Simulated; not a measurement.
# VClO: crystal structure

VClO in the orthorhombic space group Pmmn, with a = 3.261 Å, b = 3.828 Å and c = 7.861 Å. This is the relaxed structure, by PBEsol.

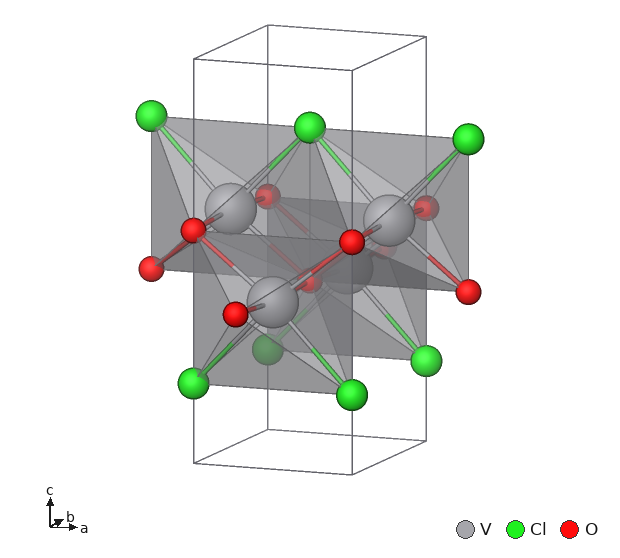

The V atoms sit inside the shaded polyhedra. Thin lines mark the conventional cell. Atoms beyond the cell are drawn where they complete the neighbours of those inside.

Each V has four O and two Cl neighbours, four at 1.92–2.07 Å and two at 2.35 Å, at the corners of a distorted octahedron. Each Cl is bound to two V. Each O is bound to four V. The bonds drawn link the atoms into layers; none run from one layer to the next.

The conventional cell holds 2 formula units in 98.1 Å³, which makes a density of 3.46 g/cm³.

Run time: 14 min on 4 threads of Arm Neoverse V1, shared host (cell relaxation, PBEsol, spin-polarised, VClO, 6 atoms, k-mesh 12×10×6, cutoff 420 eV).
